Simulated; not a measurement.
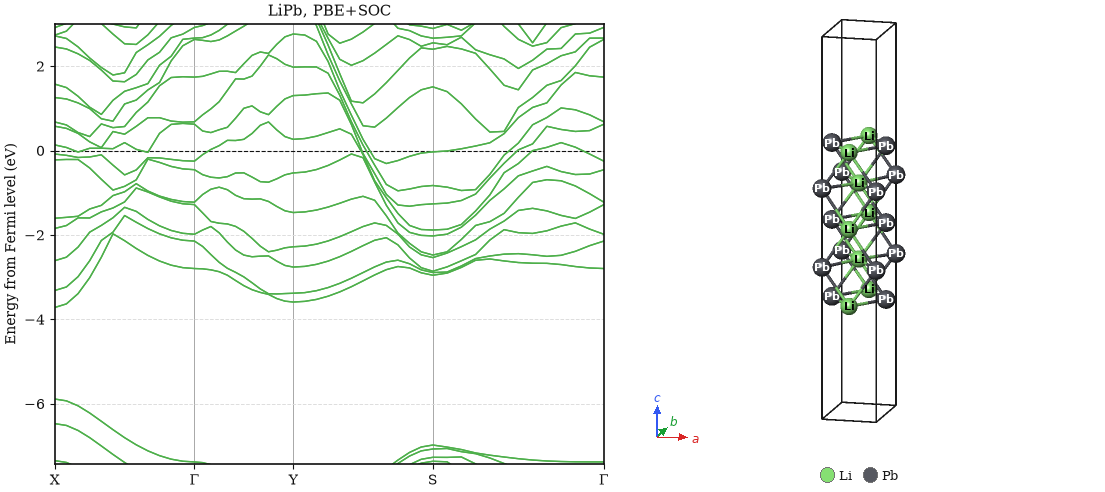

Band structure, beside the structure. Energies are counted from the Fermi level.

System: a (110) slab cut from LiPb (R-3m), ended by LiPb planes, 10 atoms in the cell.

DFT PBE, spin-orbit coupling, plane waves, PAW, 10×7×1 k mesh.

**Is there a gap at the Fermi level?**

A metal: 8 spinor bands cross the Fermi level along this path (the two partners of a degenerate pair count as two).

**Which levels at Γ lie nearest to the Fermi level?**

At Γ the nearest levels lie 0.25 eV below and 0.62 eV above the Fermi level.

The PBE single point with spin-orbit coupling behind this (10 atoms in its input) took 29 min on 2 threads of Arm Neoverse V1, with a peak memory of 4.8 GiB. The host was shared with other jobs. The program was a development build.
